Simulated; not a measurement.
# Counting the atoms in a cell of CsCdF₃

CsCdF₃ (space group Pm3̄m, No. 221); a = 4.462 Å. The picture shows the structure after relaxing cell and atoms with PBEsol.

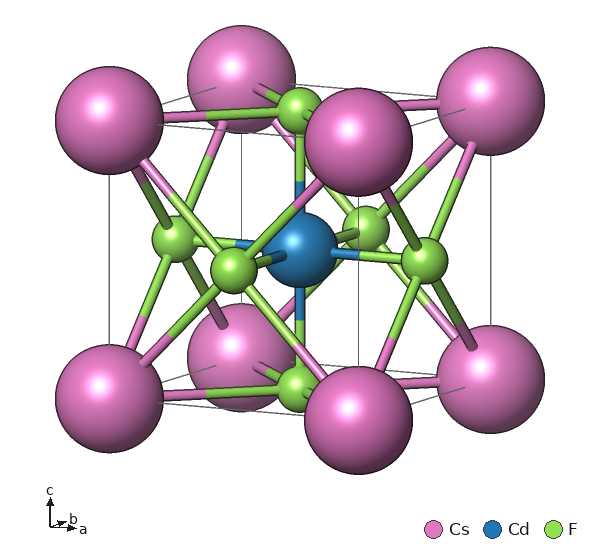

The picture shows more atoms than one cell owns: a corner is shared by eight cells, an edge by four and a face by two. That gives:

| element | place | drawn | share of each | atoms |
| --- | --- | --- | --- | --- |
| Cs | at a corner | 8 | 1/8 | 1 |
| Cd | inside | 1 | 1 | 1 |
| F | on a face | 6 | 1/2 | 3 |

So the cell holds 1 Cs, 1 Cd and 3 F, which is one formula unit of CsCdF₃.

Its volume is 88.86 Å³ and the atoms in it weigh 302.31 u, so the density is 302.31 × 1.6605 / 88.86 = 5.65 g/cm³.

The run (cell relaxation, PBEsol, CsCdF3, 5 atoms, k-mesh 6×6×6, cutoff 420 eV) took 6.7 s on 1 thread of Arm Neoverse V2, shared host.
